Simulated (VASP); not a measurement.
# Core-hole spectrum of CdSe, part 4 of 5

Wanted: the near-edge structure of CdSe. The cell has space group F-43m, a computed entry that need not be the common form of this compound. The start is a computed cell from the Materials Project.

VASP 6.6.1, plane waves and PAW; the level of theory is named at each step.

So far. Step 3 (L2,3 edge, Wyckoff site Cd a, full hole, excited …): The smoothed xx curve reaches a tenth of its top at about 3534 eV.

## (4) L2,3 edge, Wyckoff site Cd a, full hole

This step: supercell core-hole method, PBE, full hole; plane waves and PAW (Cd, Cd, Se) (VASP 6.6.1).

One core electron is taken from the first atom, which POSCAR lists as a species of its own, and NELECT stays that of the neutral valence shell, so the cell is charged against a background. NBANDS covers the range above the edge. The first density still holds the charge taken from the core, which is what the BRMIX lines of the log report.

The input, INCAR:

```
SYSTEM = CdSe
PREC = Accurate
ENCUT = 400
EDIFF = 1E-06
NELM = 100
ISMEAR = 0
SIGMA = 0.05
LREAL = Auto
ALGO = Normal
GGA = PE
LWAVE = .FALSE.
LCHARG = .FALSE.
ICORELEVEL = 2
CLNT = 1
CLN = 2
CLL = 1
CLZ = 1
CH_LSPEC = .TRUE.
CH_NEDOS = 1500
CH_SIGMA = 0.5
NBANDS = 1136
NELECT = 486
```

The input, POSCAR:

```
CdSe
1.0
    0.0000000000      9.2108135958      9.2108135958
    9.2108135958      0.0000000000      9.2108135958
    9.2108135958      9.2108135958      0.0000000000
Cd Cd Se
1 26 27
Direct
    0.0000000000      0.0000000000      0.0000000000
    0.0000000000      0.0000000000      0.3333333333
    0.0000000000      0.0000000000      0.6666666667
    0.0000000000      0.3333333333      0.0000000000
    0.0000000000      0.3333333333      0.3333333333
    0.0000000000      0.3333333333      0.6666666667
    0.0000000000      0.6666666667      0.0000000000
    0.0000000000      0.6666666667      0.3333333333
    0.0000000000      0.6666666667      0.6666666667
    0.3333333333      0.0000000000      0.0000000000
    0.3333333333      0.0000000000      0.3333333333
    0.3333333333      0.0000000000      0.6666666667
    0.3333333333      0.3333333333      0.0000000000
    0.3333333333      0.3333333333      0.3333333333
    0.3333333333      0.3333333333      0.6666666667
    0.3333333333      0.6666666667      0.0000000000
    0.3333333333      0.6666666667      0.3333333333
    0.3333333333      0.6666666667      0.6666666667
    0.6666666667      0.0000000000      0.0000000000
    0.6666666667      0.0000000000      0.3333333333
    0.6666666667      0.0000000000      0.6666666667
    0.6666666667      0.3333333333      0.0000000000
    0.6666666667      0.3333333333      0.3333333333
    0.6666666667      0.3333333333      0.6666666667
    0.6666666667      0.6666666667      0.0000000000
    0.6666666667      0.6666666667      0.3333333333
    0.6666666667      0.6666666667      0.6666666667
    0.0833333333      0.0833333333      0.0833333333
    0.0833333333      0.0833333333      0.4166666667
    0.0833333333      0.0833333333      0.7500000000
    0.0833333333      0.4166666667      0.0833333333
    0.0833333333      0.4166666667      0.4166666667
    0.0833333333      0.4166666667      0.7500000000
    0.0833333333      0.7500000000      0.0833333333
    0.0833333333      0.7500000000      0.4166666667
    0.0833333333      0.7500000000      0.7500000000
    0.4166666667      0.0833333333      0.0833333333
    0.4166666667      0.0833333333      0.4166666667
    0.4166666667      0.0833333333      0.7500000000
    0.4166666667      0.4166666667      0.0833333333
    0.4166666667      0.4166666667      0.4166666667
    0.4166666667      0.4166666667      0.7500000000
    0.4166666667      0.7500000000      0.0833333333
    0.4166666667      0.7500000000      0.4166666667
    0.4166666667      0.7500000000      0.7500000000
    0.7500000000      0.0833333333      0.0833333333
    0.7500000000      0.0833333333      0.4166666667
    0.7500000000      0.0833333333      0.7500000000
    0.7500000000      0.4166666667      0.0833333333
    0.7500000000      0.4166666667      0.4166666667
    0.7500000000      0.4166666667      0.7500000000
    0.7500000000      0.7500000000      0.0833333333
    0.7500000000      0.7500000000      0.4166666667
    0.7500000000      0.7500000000      0.7500000000
```

The input, KPOINTS:

```
Automatic mesh
0
Gamma
2 2 2
0 0 0
```

The projector-augmented-wave data sets are Cd, Cd and Se (PBE family, release 64).

Command:

```bash
$ mpirun -np 8 vasp_std
```

The program printed:

```text
[... set-up lines as in an earlier step ...]
 entering main loop
       N       E                     dE             d eps       ncg     rms          rms(c)
DAV:   1     0.396414758878E+04    0.39641E+04   -0.14106E+05  6816   0.314E+02
DAV:   2     0.471623484902E+02   -0.39170E+04   -0.33345E+04  7736   0.125E+02
DAV:   3    -0.263020493852E+03   -0.31018E+03   -0.30279E+03  8056   0.387E+01
DAV:   4    -0.265704677507E+03   -0.26842E+01   -0.26819E+01  7736   0.380E+00
DAV:   5    -0.265712893088E+03   -0.82156E-02   -0.82152E-02  7928   0.172E-01BRMIX: very serious problems
 the old and the new charge density differ
 old charge density:   487.00000 new  486.00000
    0.119E+02
DAV:   6    -0.254619401323E+03    0.11093E+02   -0.20949E+00  8296   0.339E+00    0.509E+01
DAV:   7    -0.253518100711E+03    0.11013E+01   -0.19295E+00  7864   0.108E+00    0.924E+00
DAV:   8    -0.253518972543E+03   -0.87183E-03   -0.31845E-01  7768   0.625E-01    0.196E+00
DAV:   9    -0.253514350104E+03    0.46224E-02   -0.19772E-02  7888   0.189E-01    0.663E-01
DAV:  10    -0.253516994745E+03   -0.26446E-02   -0.60333E-03  7824   0.617E-02    0.230E-01
DAV:  11    -0.253518036261E+03   -0.10415E-02   -0.42294E-04  7608   0.238E-02    0.564E-02
DAV:  12    -0.253518176218E+03   -0.13996E-03   -0.16684E-04  7952   0.103E-02    0.222E-02
DAV:  13    -0.253518204548E+03   -0.28329E-04   -0.89582E-06  7504   0.264E-03    0.107E-02
DAV:  14    -0.253518213126E+03   -0.85782E-05   -0.57658E-06  7704   0.205E-03    0.447E-03
DAV:  15    -0.253518214326E+03   -0.12004E-05   -0.13953E-06  7504   0.851E-04    0.146E-03
DAV:  16    -0.253518214944E+03   -0.61829E-06   -0.97972E-08  6016   0.245E-04
   1 F= -.25351821E+03 E0= -.25351821E+03  d E =-.966093E-10
 Starting Core_Hole_Spec
 Ending Core_Hole_Spec
```

The job ended after 40 min (8 MPI ranks of AMD EPYC 7R43, shared host; peak memory 5.4 GiB; 5.3 h of CPU time).

From OUTCAR (step 4):

```text
NELECT = 486

 ion  position               nearest neighbor table
   1  0.000  0.000  0.000-  28 2.66  30 2.66  34 2.66  46 2.66
   2  0.000  0.000  0.333-  28 2.66  29 2.66  35 2.66  47 2.66
   3  0.000  0.000  0.667-  30 2.66  29 2.66  36 2.66  48 2.66
   4  0.000  0.333  0.000-  28 2.66  31 2.66  33 2.66  49 2.66
   5  0.000  0.333  0.333-  29 2.66  31 2.66  50 2.66  32 2.66
   6  0.000  0.333  0.667-  30 2.66  32 2.66  33 2.66  51 2.66
   7  0.000  0.667  0.000-  34 2.66  31 2.66  36 2.66  52 2.66
   8  0.000  0.667  0.333-  32 2.66  34 2.66  35 2.66  53 2.66
   9  0.000  0.667  0.667-  36 2.66  35 2.66  33 2.66  54 2.66
  10  0.333  0.000  0.000-  28 2.66  37 2.66  39 2.66  43 2.66
  11  0.333  0.000  0.333-  29 2.66  37 2.66  44 2.66  38 2.66
  12  0.333  0.000  0.667-  30 2.66  38 2.66  39 2.66  45 2.66
  13  0.333  0.333  0.000-  31 2.66  37 2.66  42 2.66  40 2.66
  14  0.333  0.333  0.333-  32 2.66  38 2.66  40 2.66  41 2.66
  15  0.333  0.333  0.667-  33 2.66  39 2.66  41 2.66  42 2.66
  16  0.333  0.667  0.000-  34 2.66  40 2.66  43 2.66  45 2.66
  17  0.333  0.667  0.333-  35 2.66  41 2.66  43 2.66  44 2.66
  18  0.333  0.667  0.667-  36 2.66  42 2.66  44 2.66  45 2.66
  19  0.667  0.000  0.000-  46 2.66  37 2.66  48 2.66  52 2.66
  20  0.667  0.000  0.333-  38 2.66  46 2.66  47 2.66  53 2.66
  21  0.667  0.000  0.667-  48 2.66  47 2.66  39 2.66  54 2.66
  22  0.667  0.333  0.000-  40 2.66  46 2.66  49 2.66  51 2.66
  23  0.667  0.333  0.333-  41 2.66  47 2.66  49 2.66  50 2.66
  24  0.667  0.333  0.667-  42 2.66  48 2.66  50 2.66  51 2.66
  25  0.667  0.667  0.000-  52 2.66  49 2.66  43 2.66  54 2.66
  26  0.667  0.667  0.333-  44 2.66  50 2.66  52 2.66  53 2.66
  27  0.667  0.667  0.667-  54 2.66  51 2.66  53 2.66  45 2.66
  28  0.083  0.083  0.083-   1 2.66   2 2.66   4 2.66  10 2.66
  29  0.083  0.083  0.417-   2 2.66   3 2.66   5 2.66  11 2.66
  30  0.083  0.083  0.750-   3 2.66   1 2.66   6 2.66  12 2.66
  31  0.083  0.417  0.083-   4 2.66   5 2.66   7 2.66  13 2.66
  32  0.083  0.417  0.417-   6 2.66   8 2.66  14 2.66   5 2.66
  33  0.083  0.417  0.750-   4 2.66   6 2.66   9 2.66  15 2.66
  34  0.083  0.750  0.083-   7 2.66   1 2.66   8 2.66  16 2.66
  35  0.083  0.750  0.417-   2 2.66   8 2.66   9 2.66  17 2.66
  36  0.083  0.750  0.750-   9 2.66   7 2.66   3 2.66  18 2.66
  37  0.417  0.083  0.083-  10 2.66  11 2.66  13 2.66  19 2.66
  38  0.417  0.083  0.417-  12 2.66  14 2.66  20 2.66  11 2.66
  39  0.417  0.083  0.750-  10 2.66  12 2.66  15 2.66  21 2.66
[...]
53  0.750  0.750  0.417-   8 2.66  20 2.66  26 2.66  27 2.66
  54  0.750  0.750  0.750-  27 2.66  21 2.66  25 2.66   9 2.66

The static configuration has the point symmetry T_d .

 Found      3 irreducible k-points:

 the core state eigenenergies are
   1-  1s -26766.7685  2s  -4087.2985  2p  -3698.2996  3s   -785.4860  3p   -654.2988
       3d   -450.8176  4s   -114.9903  4p    -74.6049
   2-  1s -26514.6469  2s  -3931.8128  2p  -3527.0670  3s   -728.7059  3p   -595.9950
       3d   -388.4433  4s   -100.9265  4p    -61.9903
   3-  1s -26514.6469  2s  -3931.8128  2p  -3527.0670  3s   -728.7059  3p   -595.9950
       3d   -388.4433  4s   -100.9265  4p    -61.9903
   4-  1s -26514.6469  2s  -3931.8128  2p  -3527.0670  3s   -728.7059  3p   -595.9950
       3d   -388.4433  4s   -100.9265  4p    -61.9903
   5-  1s -26514.4949  2s  -3931.6614  2p  -3526.9155  3s   -728.5550  3p   -595.8441
       3d   -388.2924  4s   -100.7766  4p    -61.8405
   6-  1s -26514.6469  2s  -3931.8128  2p  -3527.0670  3s   -728.7059  3p   -595.9950
       3d   -388.4433  4s   -100.9265  4p    -61.9903
   7-  1s -26514.6469  2s  -3931.8128  2p  -3527.0670  3s   -728.7059  3p   -595.9950
       3d   -388.4433  4s   -100.9265  4p    -61.9903
   8-  1s -26514.6469  2s  -3931.8128  2p  -3527.0670  3s   -728.7059  3p   -595.9950
       3d   -388.4433  4s   -100.9265  4p    -61.9903
   9-  1s -26514.4948  2s  -3931.6602  2p  -3526.9144  3s   -728.5538  3p   -595.8429
       3d   -388.2911  4s   -100.7752  4p    -61.8392
  10-  1s -26514.6469  2s  -3931.8128  2p  -3527.0670  3s   -728.7059  3p   -595.9950
       3d   -388.4433  4s   -100.9265  4p    -61.9903
  11-  1s -26514.4949  2s  -3931.6614  2p  -3526.9155  3s   -728.5550  3p   -595.8441
       3d   -388.2924  4s   -100.7766  4p    -61.8405
  12-  1s -26514.6469  2s  -3931.8128  2p  -3527.0670  3s   -728.7059  3p   -595.9950
       3d   -388.4433  4s   -100.9265  4p    -61.9903
  13-  1s -26514.4949  2s  -3931.6614  2p  -3526.9155  3s   -728.5550  3p   -595.8441
       3d   -388.2924  4s   -100.7766  4p    -61.8405
  14-  1s -26514.4949  2s  -3931.6614  2p  -3526.9155  3s   -728.5550  3p   -595.8441
       3d   -388.2924  4s   -100.7766  4p    -61.8405
  15-  1s -26514.4489  2s  -3931.6150  2p  -3526.8692  3s   -728.5086  3p   -595.7977
       3d   -388.2459  4s   -100.7301  4p    -61.7941
  16-  1s -26514.6469  2s  -3931.8128  2p  -3527.0670  3s   -728.7059  3p   -595.9950
       3d   -388.4433  4s   -100.9265  4p    -61.9903
  17-  1s -26514.4489  2s  -3931.6150  2p  -3526.8692  3s   -728.5086  3p   -595.7977
       3d   -388.2459  4s   -100.7301  4p    -61.7941
  18-  1s -26514.4489  2s  -3931.6150  2p  -3526.8692  3s   -728.5086  3p   -595.7977
       3d   -388.2459  4s   -100.7301  4p    -61.7941
  19-  1s -26514.6469  2s  -3931.8128  2p  -3527.0670  3s   -728.7059  3p   -595.9950
       3d   -388.4433  4s   -100.9265  4p    -61.9903
  20-  1s -26514.6469  2s  -3931.8128  2p  -3527.0670  3s   -728.7059  3p   -595.9950
[...]
54-  1s -12495.8465  2s  -1599.3546  2p  -1405.7041  3s   -206.0103  3p   -145.4801
       3d    -45.6634

 E-fermi :   0.9727

 k-point     1 :       0.0000    0.0000    0.0000
  band No.  band energies     occupation
    ...
    239       0.2572      2.00000
    240       0.2572      2.00000
    241       0.7530      2.00000
    242       0.7530      2.00000
    243       0.7530      2.00000
    244       1.1849      0.00000
    245       2.4547      0.00000
    246       3.0099      0.00000
    247       3.0099      0.00000
    248       3.0099      0.00000
    ...

 k-point     2 :       0.5000    0.0000    0.0000
  band No.  band energies     occupation
    ...
    239       0.0736      2.00000
    240       0.4969      2.00000
    241       0.4969      2.00000
    242       0.6025      2.00000
    243       0.6025      2.00000
    244       2.2720      0.00000
    245       2.6149      0.00000
    246       2.9866      0.00000
    247       3.3057      0.00000
    248       3.7740      0.00000
    ...

  Total        4.9465392      4.9465392      4.9465392      0.0000000      0.0000000      0.0000000
  in kB        5.0709352      5.0709352      5.0709352      0.0000000      0.0000000      0.0000000
  external PRESSURE =       5.0709352 kB  Pullay stress =       0.0000000 kB

 POSITION                                       TOTAL-FORCE (eV/Angst)
 -----------------------------------------------------------------------------------
      0.00000      0.00000      0.00000         0.000000      0.000000      0.000000
      3.07027      3.07027      0.00000         0.155876      0.155876     -0.232629
      6.14054      6.14054      0.00000        -0.155876     -0.155876     -0.232629
      3.07027      0.00000      3.07027         0.155876     -0.232629      0.155876
      6.14054      3.07027      3.07027         0.043261     -0.043261     -0.043261
      9.21081      6.14054      3.07027         0.232629     -0.155876      0.155876
      6.14054      0.00000      6.14054        -0.155876     -0.232629     -0.155876
      9.21081      3.07027      6.14054         0.232629      0.155876     -0.155876
     12.28108      6.14054      6.14054         0.034653     -0.034653     -0.034653
      0.00000      3.07027      3.07027        -0.232629      0.155876      0.155876
      3.07027      6.14054      3.07027        -0.043261      0.043261     -0.043261
      6.14054      9.21081      3.07027        -0.155876      0.232629      0.155876
      3.07027      3.07027      6.14054        -0.043261     -0.043261      0.043261
      6.14054      6.14054      6.14054         0.043261      0.043261      0.043261
      9.21081      9.21081      6.14054         0.000000      0.000000      0.053004
      6.14054      3.07027      9.21081        -0.155876      0.155876      0.232629
      9.21081      6.14054      9.21081         0.000000      0.053004      0.000000
     12.28108      9.21081      9.21081        -0.053004      0.000000      0.000000
      0.00000      6.14054      6.14054        -0.232629     -0.155876     -0.155876
      3.07027      9.21081      6.14054         0.155876      0.232629     -0.155876
      6.14054     12.28108      6.14054        -0.034653      0.034653     -0.034653
      3.07027      6.14054      9.21081         0.155876     -0.155876      0.232629
      6.14054      9.21081      9.21081         0.053004      0.000000      0.000000
      9.21081     12.28108      9.21081         0.000000     -0.053004      0.000000
      6.14054      6.14054     12.28108        -0.034653     -0.034653      0.034653
      9.21081      9.21081     12.28108         0.000000      0.000000     -0.053004
     12.28108     12.28108     12.28108         0.034653      0.034653      0.034653
      1.53514      1.53514      1.53514        -0.240152     -0.240152     -0.240152
      4.60541      4.60541      1.53514         0.000000      0.000000      0.023990
      7.67568      7.67568      1.53514         0.240152      0.240152     -0.240152
      4.60541      1.53514      4.60541         0.000000      0.023990      0.000000
      7.67568      4.60541      4.60541        -0.023990      0.000000      0.000000
     10.74595      7.67568      4.60541        -0.032348      0.032348     -0.062753
      7.67568      1.53514      7.67568         0.240152     -0.240152      0.240152
     10.74595      4.60541      7.67568        -0.032348     -0.062753      0.032348
     13.81622      7.67568      7.67568         0.062753      0.032348      0.032348
      1.53514      4.60541      4.60541         0.023990      0.000000      0.000000
      4.60541      7.67568      4.60541         0.000000     -0.023990      0.000000
[...]
-----------------------------------------------------------------------------------
    total drift:                               -0.000020     -0.000020     -0.000020

  FREE ENERGIE OF THE ION-ELECTRON SYSTEM (eV)
  ---------------------------------------------------
  free  energy   TOTEN  =      -253.5182149443 eV

  energy  without entropy=     -253.5182149443  energy(sigma->0) =     -253.51821494

[... 7 parts as in an earlier step ...]

[... 1 further part left out ...]
```

Numbers from this step:

```
free energy (TOTEN) : -253.5182 eV
Fermi energy        : 0.9727 eV
```

The imaginary dielectric function times 10^5, xx has structure finer than the step of the table below, so its rows give means over 2.5 eV, whole bins alone (the curve runs from 3530 to 3575 eV). Peaks (eV: height): 3544.82: 0.0503, 3553.75: 0.0679, 3564.07: 0.0645, 3567.97: 0.0546.

Smoothed further by a Gaussian, to a width of roughly 2 to 2.4 eV in all; heights scale with one over the cell volume; the energy axis is the program's own, and the fall at its high end is where NBANDS ends. Table of imaginary dielectric function times 10^5, xx by photon energy; means over each step:

```csv
photon energy (eV),"imaginary dielectric function times 10^5, xx"
3532.5,0.00103
3535.0,0.0128
3537.5,0.0224
3540.0,0.0247
3542.5,0.0352
3545.0,0.0464
3547.5,0.0419
3550.0,0.0485
3552.5,0.0626
3555.0,0.0598
3557.5,0.0576
3560.0,0.0527
3562.5,0.0481
3565.0,0.0552
3567.5,0.0508
3570.0,0.0280
3572.5,9.2e-4
```

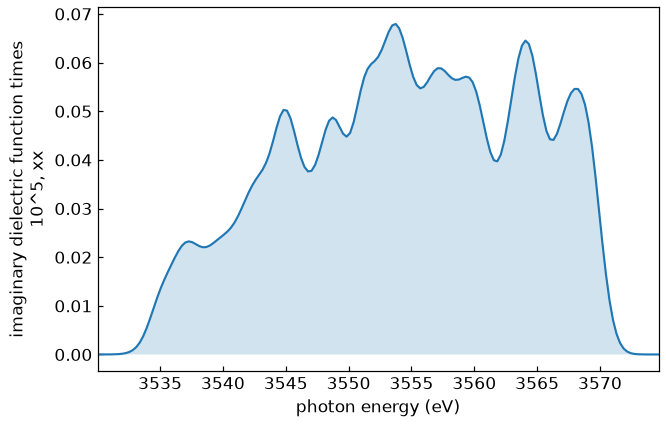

Imaginary dielectric function times 10^5, xx, plotted against photon energy.

The smoothed xx curve reaches a tenth of its top at about 3534 eV.

(Part 4 of 5 ends here.)

[Lines on the potential files, build, host, timing and source positions are cut from VASP's logs without a mark.]

[Logs are printed without paths, hosts, clocks, repeated set-up lines and the standing remarks that a program may print on its own settings, such as how far it seeks lower states.]

[Hosts, paths, dates, database ids (printed as entryN), source tags and the programs' standing remarks are cut or masked in the printed files.]
